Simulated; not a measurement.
System: zincblende CdS, space group F-43m, 2 atoms in the primitive cell, in a cell relaxed beforehand; cubic a = 5.879 Å. Here all lengths are changed by ±0.5 %, and the atoms are carried along without relaxing. Method: r2SCAN, built-in PAW set, no spin polarisation, no spin-orbit coupling, 8×8×8 k mesh, 500 eV cutoff.

Unstrained, the conduction levels that are followed lie 1.54 eV (Γ), 3.44 eV (L) and 3.89 eV (X) above the valence top at Γ.

How will the band edges respond?

For each 1 % of strain: −69 meV at Γ, −50 meV at L and +44 meV at X. Over dlnV = 3 % that gives deformation potentials of −2.3 eV at Γ, −1.7 eV at L and +1.5 eV at X, against the valence top.

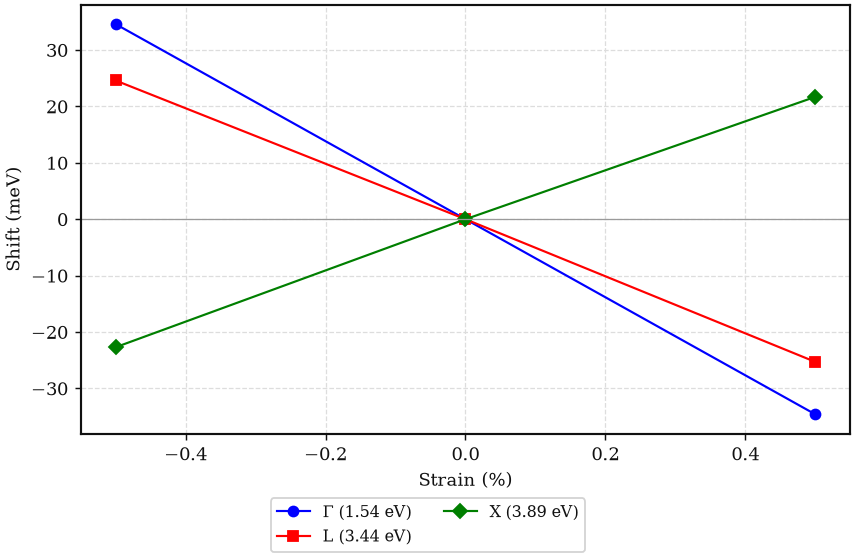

Shifts of the lowest conduction level at the points named, against the centre of the valence top at Γ (unstrained energies in the legend).

The PAW data sets were made with another functional. LDA, GGA and most meta-GGA functionals understate gaps. The usual form of CdS is wurtzite, though both occur.

Cost: 3 timed runs behind this (inputs of 2 atoms) took 3.5 to 3.7 s of wall time each, on one thread of Intel Xeon 6975P-C (Granite Rapids). The hosts were shared with other jobs. The program was a development build.
